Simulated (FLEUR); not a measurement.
**A series of single points on Cu**

System: Cu (Fm-3m, 1 atom in the cell).
Method: Kohn-Sham DFT of a periodic cell, LDA, all-electron, no spin polarisation (FLEUR MaX-R8.1 (later development tree)).

The 5 runs differ only in the geometry, by an even scaling of the cell at fixed fractional positions. The structure derives from an entry of the Crystallography Open Database.

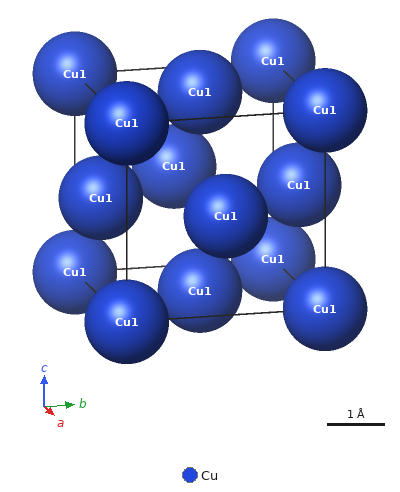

Figure 1. The structure of run 3 (spheres-only view of the cell 4 times as large as that of the calculation, set on its symmetry axes, seen slightly off an axis; atoms are numbered from 1 in the order of the input). An atom can appear more than once, as a periodic image.

## Input of run 3
```
<?xml version="1.0" encoding="UTF-8" standalone="no"?>
<fleurInput fleurInputVersion="0.39">
   <comment>
      Cu                                                                                                  
   </comment>
   <calculationSetup>
      <cutoffs Kmax="4.47" Gmax="13.9" GmaxXC="13.9" numbands="0"/>
      <scfLoop itmax="60" minDistance="0.00001" maxIterBroyd="15" imix="Anderson" alpha="0.05" precondParam="0.0" spinf="2.0" sdNocoIR="T"/>
      <coreElectrons ctail="T" frcor="F" kcrel="0" coretail_lmax="0"/>
      <xcFunctional name="vwn" relativisticCorrections="F"/>
      <magnetism jspins="1"/>
      <soc l_soc="F" theta="0.0" phi="0.0" spav="F"/>
      <expertModes spex="0" secvar="F"/>
      <geometryOptimization l_f="F" forcealpha="1.0" forcemix="BFGS" epsdisp="0.00001" epsforce="0.00001"/>
      <ldaU l_linMix="F" mixParam="0.05" spinf="1.0"/>
   </calculationSetup>
   <cell>
      <bzIntegration valenceElectrons="19.0" mode="hist" fermiSmearingEnergy="0.00183747">
         <kPointListSelection listName="default-1"/>
         <!-- k-points included here -->
         <xi:include xmlns:xi="http://www.w3.org/2001/XInclude" href="kpts.xml"> </xi:include>
      </bzIntegration>
      <!-- symmetry operations included here -->
      <xi:include xmlns:xi="http://www.w3.org/2001/XInclude" href="sym.xml"> </xi:include>
      <bulkLattice scale="1.0000000000">
         <bravaisMatrix>
            <row-1>    0.0000000000000000     3.4156799702145002     3.4156799702145002</row-1>
            <row-2>    3.4156799702145002     0.0000000000000000     3.4156799702145002</row-2>
            <row-3>    3.4156799702145002     3.4156799702145002     0.0000000000000000</row-3>
         </bravaisMatrix>
      </bulkLattice>
   </cell>
   <atomSpecies>
      <species name="Copper (Cu)" element="Cu" atomicNumber="29">
         <mtSphere radius="2.19" gridPoints="741" logIncrement="0.017"/>
         <atomicCutoffs lmax="9" lnonsphr="9"/>
         <electronConfig flipSpins="F">
            <coreConfig>(1s1/2) (2s1/2) (2p1/2) (2p3/2)</coreConfig>
            <valenceConfig>(3s1/2) (3p1/2) (3p3/2) (4s1/2) (3d3/2) (3d5/2)</valenceConfig>
            <stateOccupation state="(4s1/2)" spinUp="0.500000" spinDown="0.500000"/>
         </electronConfig>
         <energyParameters s="4" p="4" d="3" f="4"/>
         <lo type="SCLO" l="0" n="3" eDeriv="0"/>
         <lo type="SCLO" l="1" n="3" eDeriv="0"/>
         <lo type="SCLO" l="1" n="3" eDeriv="1"/>
         <lo type="SCLO" l="2" n="3" eDeriv="2"/>
         <lo type="SCLO" l="3" n="4" eDeriv="2"/>
      </species>
   </atomSpecies>
   <atomGroups>
      <atomGroup species="Copper (Cu)">
         <relPos label="                   1">.0000000000 .0000000000 .0000000000</relPos>
         <force calculate="T" relaxXYZ="TTT"/>
      </atomGroup>
   </atomGroups>
   <output dos="F" band="F" slice="F">
      <checks vchk="F" cdinf="F"/>
      <bandDOS minEnergy="-.5*Htr" maxEnergy="0.5*Htr" sigma="0.015" storeEVData="T"/>
      <vacuumDOS vacdos="F" integ="F" star="F" nstars="0" locx1="0.0" locy1="0.0" locx2="0.0" locy2="0.0" nstm="0" tworkf="0.0"/>
      <unfoldingBand unfoldBand="F" supercellX="1" supercellY="1" supercellZ="1"/>
      <plotting iplot="0" polar="F">
         <plot TwoD="T" vec1="  1.0  0.0  0.0" vec2="  0.0  1.0  0.0" vec3="  0.0  0.0  1.0" zero="  0.0  0.0  0.0" file="plot"/>
      </plotting>
      <chargeDensitySlicing numkpt="0" minEigenval="0.0" maxEigenval="0.0" nnne="0" pallst="F"/>
      <specialOutput eonly="F"/>
      <moessbauerParams electricFieldGradient="T" isomerShift="T" coreHyperfine="T" valenceHyperfine="T"/>
      <magneticCircularDichroism mcd="F" energyLo="-10.0" energyUp="0.0"/>
   </output>
  <!-- We include the file relax.xml here to enable relaxations (see documentation) -->
  <xi:include xmlns:xi="http://www.w3.org/2001/XInclude" href="relax.xml"> <xi:fallback/> </xi:include>
</fleurInput>
```

Command:
```bash
inpgen -f crystal.txt -profile fastHighL; fleur_MPI
```

Lattice vectors (Å) and fractional positions of run 3:
```
   0.000000    1.807500    1.807500
   1.807500    0.000000    1.807500
   1.807500    1.807500    0.000000
Cu  0.000000  0.000000  0.000000
```

Run 4 has the same physical settings and fractional positions; its lattice vectors (Å) are:
```
   0.000000    1.831286    1.831286
   1.831286    0.000000    1.831286
   1.831286    1.831286    0.000000
```

## Results, with one run withheld

| run | volume per atom (Å³) | free energy per atom, from the lowest run given (meV) |
| --- | --- | --- |
| 1 | 11.102 | 0.00 |
| 2 | 11.338 | 8.20 |
| 3 | 11.810 | 38.21 |
| 4 | 12.283 | ? |
| 5 | 12.519 | 109.14 |

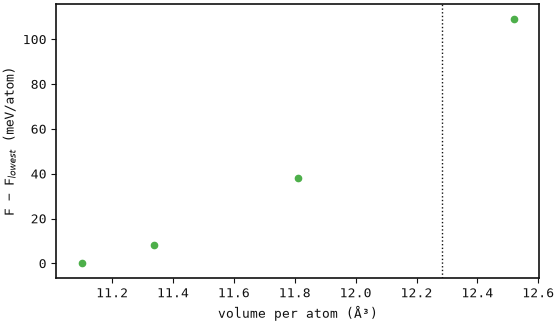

Figure 2. Free energy per atom of the runs given; the dotted line marks run 4.

What should run 4 give?

A quadratic polynomial in V^(−2/3) (the Birch–Murnaghan form), fitted to the 4 runs given, misses them by at most 0.14 meV per atom. With x = V^(−2/3) − 0.19435 Å⁻², it reads F = 27.739 − 6331.7 x + 3.2036e+05 x² (meV per atom). At run 4 it gives 82.49 meV per atom, and the run itself gives 82.65. The fit has no minimum inside this range.

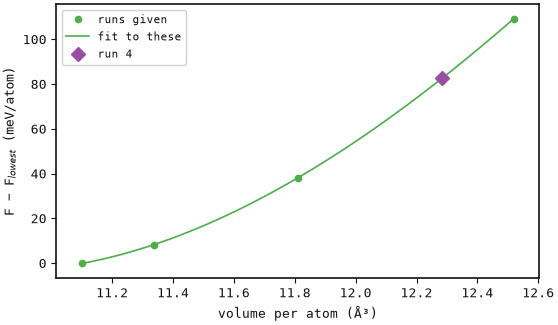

Figure 3. The fit and the withheld run.

## Output (run 4)
```
Welcome to FLEUR        (www.flapw.de)
      MaX-Release 8.1          (www.max-centre.eu)

 ========== k-point set info ==========
 Selected k-point list: default-1
 k-point list type: mesh
 13 x 13 x 13
 Number of k points: 84

 ------------Calculation Setup---------------------------
 Number of MPI-tasks      :            1
 Number of PE/node        :            1
 Number of OMP-threads    :            1
 Most efficient MPI parallelization for:
           1           2           3           4           6           7          12          14          21          28          42          84
 Additional eigenvalue parallelization possible
 Number of basis functions:          172
 Approximate size of matrices (H+S) per k-point:         0.000 GB
 --------------------------------------------------------

 Iteration:     1   Distance:      37.76513140 me/bohr^3

 Iteration:     2   Distance:      27.39992288 me/bohr^3

 Iteration:     3   Distance:       7.48773238 me/bohr^3

 Iteration:     4   Distance:      10.84436689 me/bohr^3

 Iteration:     5   Distance:       1.19898557 me/bohr^3

 Iteration:     6   Distance:       4.55964985 me/bohr^3

 Iteration:     7   Distance:       0.46055319 me/bohr^3

 Iteration:     8   Distance:       0.66650162 me/bohr^3

 Iteration:     9   Distance:       0.00757525 me/bohr^3

 Iteration:    10   Distance:       0.01471507 me/bohr^3

 Iteration:    11   Distance:       0.00104071 me/bohr^3

 Iteration:    12   Distance:       0.00002559 me/bohr^3

 Iteration:    13   Distance:       0.00003371 me/bohr^3

 Iteration:    14   Distance:       0.00000004 me/bohr^3

 ********************************************************************
 Run finished successfully
 Stop message:
   all done
 ********************************************************************
```

Run times: 5 timed runs behind this (LDA equation of state) needed 6.7 to 8.4 s of wall time each (median 7.7 s), on one thread of AMD EPYC 9R45 (Zen 5). The hosts were shared with other jobs.
